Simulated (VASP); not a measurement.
# Which magnetic order does EuCd2Sb2 take?, part 2 of 3

Aim: compare collinear orders of EuCd2Sb2. The start is a computed cell from the Materials Project.

VASP 6.6.1, plane waves and PAW; the level of theory is named at each step.

So far. Step 2 (Magnetic order, 5 atoms, start order ferro): The largest moment at the end is 6.75 μB, and the moments of the cell sum to 7.00 μB.

## 3. Magnetic order, 10 atoms, start order antiferro q=(0,1/2,0)

This step: PBE, DFT+U (Eu f 6 eV), spin-polarised, from moments of both signs; plane waves and PAW (Eu, Cd, Sb) (VASP 6.6.1).

System of this step: EuCd2Sb2. It takes space group P-3m1 (No. 164, trigonal). Conventional cell: a = 4.744 Å, b = 4.744 Å, c = 7.705 Å, α = 90.00°, β = 90.00°, γ = 120.00°. Nearest to Eu lie 6 Sb at 3.33 Å. Cd has 4 Sb at 2.89 to 3.00 Å nearest. Sb has 4 Cd at 2.89 to 3.00 Å and 3 Eu at 3.33 Å nearest. Farther neighbours are not listed.

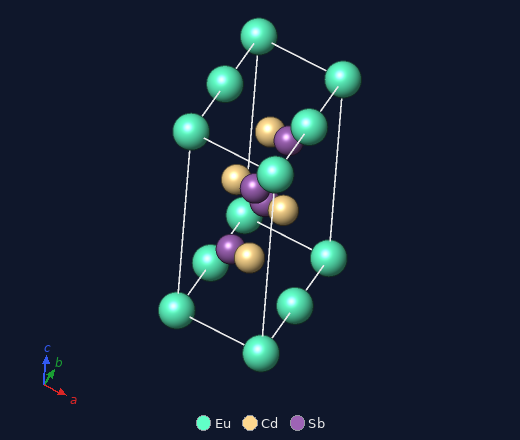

The cell of this step (europium green, cadmium orange, antimony purple). Some periodic images of atoms are drawn too.

Input file INCAR:

```
SYSTEM = EuCd2Sb2
PREC = Accurate
ENCUT = 420
EDIFF = 1E-06
NELM = 150
ISMEAR = -1
SIGMA = 0.15
LREAL = .FALSE.
ALGO = Normal
GGA = PE
NBANDS = 63
ISPIN = 2
MAGMOM = 7 -7 0 0 0 0 0 0 0 0
LDAU = .TRUE.
LDAUTYPE = 2
LDAUL = 3 -1 -1
LDAUU = 6 0 0
LDAUJ = 0 0 0
LDAUPRINT = 1
LASPH = .TRUE.
LMAXMIX = 6
AMIX = 0.2
BMIX = 1E-04
AMIX_MAG = 0.8
BMIX_MAG = 1E-04
LORBIT = 11
LWAVE = .FALSE.
LCHARG = .TRUE.
KPAR = 4
```

Input file POSCAR:

```
EuCd2Sb2
1.0
    4.7439215846      0.0000000000      0.0000000000
   -4.7439215846      8.2167132116      0.0000000000
    0.0000000000      0.0000000000      7.7045181700
Eu Cd Sb
2 4 4
Direct
    0.0000000000      0.0000000000      0.0000000000
    0.0000000000      0.5000000000      0.0000000000
    0.6666666700      0.1666666650      0.3653041900
    0.6666666700      0.6666666650      0.3653041900
    0.3333333300      0.3333333350      0.6346958100
    0.3333333300      0.8333333350      0.6346958100
    0.6666666700      0.1666666650      0.7544120900
    0.6666666700      0.6666666650      0.7544120900
    0.3333333300      0.3333333350      0.2455879100
    0.3333333300      0.8333333350      0.2455879100
```

Input file KPOINTS:

```
Automatic mesh
0
Gamma
8 4 6
0 0 0
```

Potentials, in the order of the species: Eu, Cd and Sb (PBE family, release 64).

Command:

```bash
$ mpirun -np 4 vasp_std
```

The program printed:

```text
[banner, memory and clock lines left out]
running    4 mpi-ranks, on    1 nodes
 distrk:  each k-point on    1 cores,    4 groups
 distr:  one band on    1 cores,    1 groups

 POSCAR found type information on POSCAR EuCdSb
 POSCAR found :  3 types and      10 ions
 LDA part: xc-table for (Slater+PW92), standard interpolation
 POSCAR, INCAR and KPOINTS ok, starting setup
 FFT: planning ... GRIDC
 FFT: planning ... GRID_SOFT
 FFT: planning ... GRID
 WAVECAR not read
 entering main loop
       N       E                     dE             d eps       ncg     rms          rms(c)
DAV:   1     0.996915131583E+03    0.99692E+03   -0.33687E+04 23774   0.409E+03
DAV:   2     0.192853883330E+03   -0.80406E+03   -0.75494E+03 28347   0.811E+02
DAV:   3    -0.121311173307E+02   -0.20499E+03   -0.19734E+03 25094   0.257E+02
DAV:   4    -0.320510102781E+02   -0.19920E+02   -0.19760E+02 28409   0.789E+01
DAV:   5    -0.355569700052E+02   -0.35060E+01   -0.34970E+01 32144   0.264E+01    0.593E+01
DAV:   6    -0.459264200038E+02   -0.10369E+02   -0.12403E+01 28768   0.256E+01    0.271E+01
DAV:   7    -0.461701002163E+02   -0.24368E+00   -0.41917E+00 33008   0.348E+01    0.173E+01
DAV:   8    -0.461020705322E+02    0.68030E-01   -0.75033E-01 31925   0.125E+01    0.142E+01
DAV:   9    -0.461049567578E+02   -0.28862E-02   -0.29677E-01 28667   0.711E+00    0.105E+01
DAV:  10    -0.461415220950E+02   -0.36565E-01   -0.19276E-01 26154   0.232E+00    0.610E+00
DAV:  11    -0.461408216657E+02    0.70043E-03   -0.46821E-02 30498   0.315E+00    0.384E+00
DAV:  12    -0.461413430768E+02   -0.52141E-03   -0.15242E-02 27175   0.191E+00    0.386E+00
DAV:  13    -0.461437900698E+02   -0.24470E-02   -0.15050E-02 30352   0.546E-01    0.301E+00
DAV:  14    -0.461432984352E+02    0.49163E-03   -0.41561E-03 27017   0.616E-01    0.114E+00
DAV:  15    -0.461434754695E+02   -0.17703E-03   -0.24456E-03 29911   0.235E-01    0.295E-01
DAV:  16    -0.461435068278E+02   -0.31358E-04   -0.39554E-04 27596   0.234E-01    0.215E-01
DAV:  17    -0.461435266207E+02   -0.19793E-04   -0.24000E-04 29162   0.730E-02    0.445E-01
DAV:  18    -0.461435236769E+02    0.29438E-05   -0.64349E-05 22945   0.475E-02    0.279E-01
DAV:  19    -0.461435256956E+02   -0.20187E-05   -0.27449E-05 25943   0.396E-02    0.191E-01
DAV:  20    -0.461435262831E+02   -0.58746E-06   -0.61438E-06 17088   0.193E-02
   1 F= -.46143526E+02 E0= -.46115172E+02  d E =-.567091E-01  mag=     0.0000
```

Wall time 20 min (4 MPI ranks of Intel Xeon Platinum 8375C at 2.90GHz (Ice Lake), shared host); peak memory 5.5 GiB; 81 min of CPU time.

Parts of OUTCAR (step 3):

```text
  LATTYP: Found a simple orthorhombic cell.
 ALAT       =     4.7439215846
 B/A-ratio  =     1.6240821086
 C/A-ratio  =     1.7320508076

 Subroutine GETGRP returns: Found  4 space group operations
 (whereof  4 operations were pure point group operations)

The static configuration has the point symmetry C_2h.

 Found     66 irreducible k-points:

   k-points           NKPTS =     66   k-points in BZ     NKDIM =     66   number of bands    NBANDS=     63

   dimension x,y,z NGX =    32 NGY =   64 NGZ =   54
   dimension x,y,z NGXF=    64 NGYF=  128 NGZF=  108

   ENCUT  =  420.0 eV  30.87 Ry    5.56 a.u.   7.93 15.85 12.87*2*pi/ulx,y,z

   NELECT =     102.0000    total number of electrons

atom =   1  type =  1  l = 3

 onsite density matrix

spin component  1

  0.9762 -0.0000 -0.0000 -0.0015  0.0000  0.0001  0.0000
 -0.0000  0.9764 -0.0000 -0.0000  0.0017  0.0000 -0.0001
 -0.0000 -0.0000  0.9771  0.0000 -0.0000  0.0015 -0.0000
 -0.0015 -0.0000  0.0000  0.9783  0.0000  0.0000 -0.0000
  0.0000  0.0017 -0.0000  0.0000  0.9770  0.0000  0.0000
  0.0001  0.0000  0.0015  0.0000  0.0000  0.9764 -0.0000
  0.0000 -0.0001 -0.0000 -0.0000  0.0000 -0.0000  0.9786

spin component  2

  0.0008  0.0000 -0.0000  0.0007  0.0000 -0.0000  0.0000
  0.0000  0.0013  0.0000  0.0000 -0.0002 -0.0000 -0.0000
 -0.0000  0.0000  0.0006 -0.0000  0.0000 -0.0002  0.0000
  0.0007  0.0000 -0.0000  0.0006 -0.0000 -0.0000 -0.0000
  0.0000 -0.0002  0.0000 -0.0000  0.0006 -0.0000  0.0000
 -0.0000 -0.0000 -0.0002 -0.0000 -0.0000  0.0013 -0.0000
  0.0000 -0.0000  0.0000 -0.0000  0.0000 -0.0000  0.0005

 occupancies and eigenvectors

  o =  0.0001  v =  0.0000  0.0000  0.0000  0.0000  0.0000  0.0000  0.0000 -0.6529 -0.0000  0.0021  0.7575  0.0000  0.0007  0.0000      0.0000  0.0000  0.0000  0.0000  0.0000  0.0000  0.0000  0.0000  0.0000  0.0000  0.0000  0.0000  0.0000  0.0000
  o =  0.0005  v =  0.0000  0.0000  0.0000  0.0000  0.0000  0.0000  0.0000  0.0000 -0.0209 -0.0000 -0.0000 -0.0956 -0.0000  0.9952      0.0000  0.0000  0.0000  0.0000  0.0000  0.0000  0.0000  0.0000  0.0000  0.0000  0.0000  0.0000  0.0000  0.0000
  o =  0.0005  v =  0.0000  0.0000  0.0000  0.0000  0.0000  0.0000  0.0000  0.0000 -0.2460  0.0000 -0.0000 -0.9643  0.0000 -0.0978      0.0000  0.0000  0.0000  0.0000  0.0000  0.0000  0.0000  0.0000  0.0000  0.0000  0.0000  0.0000  0.0000  0.0000
  o =  0.0005  v =  0.0000  0.0000  0.0000  0.0000  0.0000  0.0000  0.0000  0.0078  0.0000  0.9707  0.0038  0.0000  0.2402  0.0000      0.0000  0.0000  0.0000  0.0000  0.0000  0.0000  0.0000  0.0000  0.0000  0.0000  0.0000  0.0000  0.0000  0.0000
  o =  0.0014  v =  0.0000  0.0000  0.0000  0.0000  0.0000  0.0000  0.0000 -0.0000  0.9691  0.0000 -0.0000 -0.2468 -0.0000 -0.0033      0.0000  0.0000  0.0000  0.0000  0.0000  0.0000  0.0000  0.0000  0.0000  0.0000  0.0000  0.0000  0.0000  0.0000
  o =  0.0014  v =  0.0000  0.0000  0.0000  0.0000  0.0000  0.0000  0.0000 -0.5156 -0.0000  0.1815 -0.4443  0.0000 -0.7098  0.0000      0.0000  0.0000  0.0000  0.0000  0.0000  0.0000  0.0000  0.0000  0.0000  0.0000  0.0000  0.0000  0.0000  0.0000
  o =  0.0014  v =  0.0000  0.0000  0.0000  0.0000  0.0000  0.0000  0.0000 -0.5548 -0.0000 -0.1575 -0.4784  0.0000  0.6622  0.0000      0.0000  0.0000  0.0000  0.0000  0.0000  0.0000  0.0000  0.0000  0.0000  0.0000  0.0000  0.0000  0.0000  0.0000
  o =  0.9750  v = -0.0000  0.7676  0.0000 -0.0000 -0.6405 -0.0000  0.0214  0.0000  0.0000  0.0000  0.0000  0.0000  0.0000  0.0000      0.0000  0.0000  0.0000  0.0000  0.0000  0.0000  0.0000  0.0000  0.0000  0.0000  0.0000  0.0000  0.0000  0.0000
  o =  0.9752  v =  0.2751 -0.0000  0.5870  0.1364  0.0000 -0.7491 -0.0000  0.0000  0.0000  0.0000  0.0000  0.0000  0.0000  0.0000      0.0000  0.0000  0.0000  0.0000  0.0000  0.0000  0.0000  0.0000  0.0000  0.0000  0.0000  0.0000  0.0000  0.0000
  o =  0.9754  v =  0.8404  0.0000 -0.2103  0.4458 -0.0000  0.2251  0.0000  0.0000  0.0000  0.0000  0.0000  0.0000  0.0000  0.0000      0.0000  0.0000  0.0000  0.0000  0.0000  0.0000  0.0000  0.0000  0.0000  0.0000  0.0000  0.0000  0.0000  0.0000
  o =  0.9783  v = -0.0283 -0.0000 -0.7816 -0.0008 -0.0000 -0.6231 -0.0000  0.0000  0.0000  0.0000  0.0000  0.0000  0.0000  0.0000      0.0000  0.0000  0.0000  0.0000  0.0000  0.0000  0.0000  0.0000  0.0000  0.0000  0.0000  0.0000  0.0000  0.0000
  o =  0.9784  v =  0.0000  0.6319 -0.0000 -0.0000  0.7620 -0.0000  0.1416  0.0000  0.0000  0.0000  0.0000  0.0000  0.0000  0.0000      0.0000  0.0000  0.0000  0.0000  0.0000  0.0000  0.0000  0.0000  0.0000  0.0000  0.0000  0.0000  0.0000  0.0000
  o =  0.9786  v = -0.0000 -0.1070  0.0000  0.0000 -0.0952  0.0000  0.9897  0.0000  0.0000  0.0000  0.0000  0.0000  0.0000  0.0000      0.0000  0.0000  0.0000  0.0000  0.0000  0.0000  0.0000  0.0000  0.0000  0.0000  0.0000  0.0000  0.0000  0.0000
  o =  0.9791  v =  0.4660 -0.0000 -0.0147 -0.8847 -0.0000 -0.0016  0.0000  0.0000  0.0000  0.0000  0.0000  0.0000  0.0000  0.0000      0.0000  0.0000  0.0000  0.0000  0.0000  0.0000  0.0000  0.0000  0.0000  0.0000  0.0000  0.0000  0.0000  0.0000

atom =   2  type =  1  l = 3

 onsite density matrix

spin component  1

  0.0008  0.0000 -0.0000  0.0007 -0.0000 -0.0000  0.0000
  0.0000  0.0013 -0.0000  0.0000 -0.0002  0.0000 -0.0000
 -0.0000 -0.0000  0.0006 -0.0000  0.0000 -0.0002  0.0000
[...]
o =  0.9783  v =  0.0000  0.0000  0.0000  0.0000  0.0000  0.0000  0.0000 -0.0283 -0.0000 -0.7816 -0.0008 -0.0000 -0.6231 -0.0000      0.0000  0.0000  0.0000  0.0000  0.0000  0.0000  0.0000  0.0000  0.0000  0.0000  0.0000  0.0000  0.0000  0.0000
  o =  0.9784  v =  0.0000  0.0000  0.0000  0.0000  0.0000  0.0000  0.0000  0.0000 -0.6319  0.0000 -0.0000 -0.7620  0.0000 -0.1416      0.0000  0.0000  0.0000  0.0000  0.0000  0.0000  0.0000  0.0000  0.0000  0.0000  0.0000  0.0000  0.0000  0.0000
  o =  0.9786  v =  0.0000  0.0000  0.0000  0.0000  0.0000  0.0000  0.0000  0.0000 -0.1070  0.0000 -0.0000 -0.0952  0.0000  0.9897      0.0000  0.0000  0.0000  0.0000  0.0000  0.0000  0.0000  0.0000  0.0000  0.0000  0.0000  0.0000  0.0000  0.0000
  o =  0.9791  v =  0.0000  0.0000  0.0000  0.0000  0.0000  0.0000  0.0000  0.4660  0.0000 -0.0147 -0.8847  0.0000 -0.0016 -0.0000      0.0000  0.0000  0.0000  0.0000  0.0000  0.0000  0.0000  0.0000  0.0000  0.0000  0.0000  0.0000  0.0000  0.0000

 E-fermi :   4.0295

 spin component 1
 k-point     1 :       0.0000    0.0000    0.0000
  band No.  band energies     occupation
    ...
     47       2.5142      0.99996
     48       2.5449      0.99995
     49       3.7157      0.89012
     50       4.0037      0.54294
     51       4.0051      0.54069
     52       4.2396      0.19776
     53       4.2928      0.14741
     54       4.5317      0.03398
     55       5.7534      0.00001
     56       5.9178      0.00000
    ...

 k-point     2 :       0.1250    0.0000    0.0000
  band No.  band energies     occupation
    ...
     47       2.4885      0.99997
     48       2.5002      0.99996
     49       2.8466      0.99962
     50       3.6503      0.92611
     51       3.7802      0.84056
     52       4.5905      0.02321
     53       5.1094      0.00075
     54       5.2250      0.00035
     55       5.9034      0.00000
     56       6.0954      0.00000
    ...

 k-point     3 :       0.2500    0.0000    0.0000
  band No.  band energies     occupation
    ...
     47       2.4208      0.99998
     48       2.4750      0.99997
     49       2.6003      0.99993
     50       3.0733      0.99830
     51       3.0935      0.99805
     52       4.8514      0.00415
     53       5.5855      0.00003
     54       5.7570      0.00001
     55       6.3796      0.00000
     56       6.4306      0.00000
    ...

 k-point     4 :       0.3750    0.0000    0.0000
  band No.  band energies     occupation
    ...
     47       2.4239      0.99998
     48       2.4684      0.99997
     49       2.4980      0.99996
     50       2.5343      0.99995
     51       2.6904      0.99987
     52       4.4723      0.04966
     53       5.1236      0.00068
     54       5.9377      0.00000
     55       6.1150      0.00000
     56       6.3262      0.00000
    ...

  Total        2.0237166      2.0343343      1.6772502      0.0000000      0.0025123      0.0000000
  in kB       10.7964046     10.8530494      8.9480279      0.0000000      0.0134029      0.0000000
  external PRESSURE =      10.1991606 kB  Pullay stress =       0.0000000 kB

  energy-cutoff  :      420.00
  volume of cell :      300.32
      direct lattice vectors                 reciprocal lattice vectors
     4.743921585  0.000000000  0.000000000     0.210796064  0.121703165  0.000000000
    -4.743921585  8.216713212  0.000000000     0.000000000  0.121703165  0.000000000
     0.000000000  0.000000000  7.704518170     0.000000000  0.000000000  0.129793970

 POSITION                                       TOTAL-FORCE (eV/Angst)
 -----------------------------------------------------------------------------------
      0.00000      0.00000      0.00000        -0.000000      0.000000      0.000000
     -2.37196      4.10836      0.00000         0.000000     -0.000000      0.000000
      2.37196      1.36945      2.81449         0.000000      0.000211      0.015439
      0.00000      5.47781      2.81449         0.000000      0.000211      0.015439
     -0.00000      2.73890      4.89003        -0.000000     -0.000211     -0.015439
     -2.37196      6.84726      4.89003        -0.000000     -0.000211     -0.015439
      2.37196      1.36945      5.81238         0.000000     -0.000190      0.034624
      0.00000      5.47781      5.81238         0.000000     -0.000190      0.034624
     -0.00000      2.73890      1.89214        -0.000000      0.000190     -0.034624
     -2.37196      6.84726      1.89214         0.000000      0.000190     -0.034624
 -----------------------------------------------------------------------------------
    total drift:                               -0.000000     -0.000000     -0.000000

  FREE ENERGIE OF THE ION-ELECTRON SYSTEM (eV)
  ---------------------------------------------------
  free  energy   TOTEN  =       -46.1435262831 eV

  energy  without entropy=      -46.0868171338  energy(sigma->0) =      -46.11517171

 total charge
# of ion       s       p       d       f       tot
--------------------------------------------------
    1        2.031   5.763   0.249   6.838  14.881
    2        2.031   5.763   0.249   6.838  14.881
    3        0.481   0.302   9.512   0.000  10.294
    4        0.481   0.302   9.512   0.000  10.294
    5        0.481   0.302   9.512   0.000  10.294
    6        0.481   0.302   9.512   0.000  10.294
    7        1.128   1.358   0.015   0.000   2.501
    8        1.128   1.358   0.015   0.000   2.501
    9        1.128   1.358   0.015   0.000   2.501
   10        1.128   1.358   0.015   0.000   2.501
--------------------------------------------------
tot         10.496  18.166  38.606  13.676  80.945

 magnetization (x)
# of ion       s       p       d       f       tot
--------------------------------------------------
    1       -0.013  -0.117   0.051   6.827   6.749
    2        0.013   0.117  -0.051  -6.827  -6.749
    3        0.000   0.003  -0.000   0.000   0.003
    4       -0.000  -0.003   0.000   0.000  -0.003
    5       -0.000  -0.003   0.000   0.000  -0.003
    6        0.000   0.003  -0.000   0.000   0.003
    7       -0.001  -0.002   0.000   0.000  -0.002
    8        0.001   0.002  -0.000   0.000   0.002
    9        0.001   0.002  -0.000   0.000   0.002
   10       -0.001  -0.002   0.000   0.000  -0.002
--------------------------------------------------
tot          0.000   0.000   0.000   0.000   0.000

[... 6 further parts left out ...]
```

The magnetic state follows from one typed start and may not be the lowest.

This step gave:

| Quantity | Value |
| --- | --- |
| electronic cycles | 20 |
| electrons | 102 |
| free energy (TOTEN) | -46.14 eV |
| energy at zero smearing | -46.12 eV |
| Fermi energy | 4.029 eV |

Spin moment in the PAW sphere by atom:

| atom | spin moment in the PAW sphere (μB) |
| --- | --- |
| Eu1 | 6.75 |
| Eu2 | -6.75 |
| Cd3 | 0.00 |
| Cd4 | 0.00 |
| Cd5 | 0.00 |
| Cd6 | 0.00 |
| Sb7 | 0.00 |
| Sb8 | 0.00 |
| Sb9 | 0.00 |
| Sb10 | 0.00 |

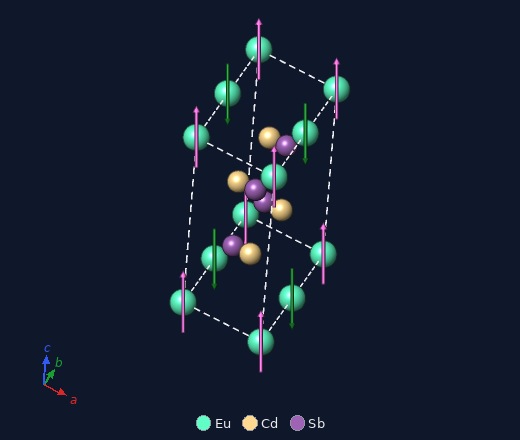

Spin moment in the PAW sphere as arrows, the longest 6.75 μB. Up and down stand for the sign. Arrows give size and sign along the axis of quantisation, drawn up and down the page. The two directions have two colours. Some periodic images of atoms are drawn too.

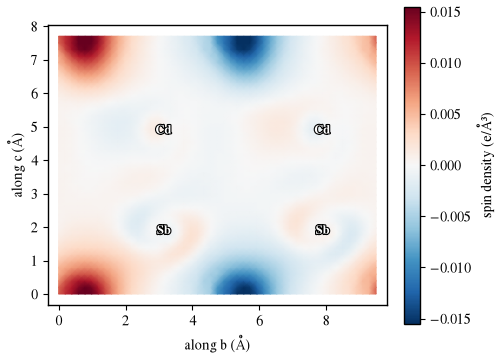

Spin density in the bc plane at fractional x = 0.333, with atoms of Cd and Sb within 0.2 Å of it.

(Continued in part 3 of 3.)

[Lines on the potential files, build, host, timing and source positions are cut from VASP's logs without a mark.]

[Logs are printed without paths, hosts, clocks, repeated set-up lines and the standing remarks that a program may print on its own settings, such as how far it seeks lower states.]

[Hosts, paths, dates, database ids (printed as entryN), source tags and the programs' standing remarks are cut or masked in the printed files.]

[Runs that stopped without an error message from VASP are left out.]

[In band tables of VASP the shares of atoms and orbitals are scaled to a sum of 1 inside the atoms' spheres.]
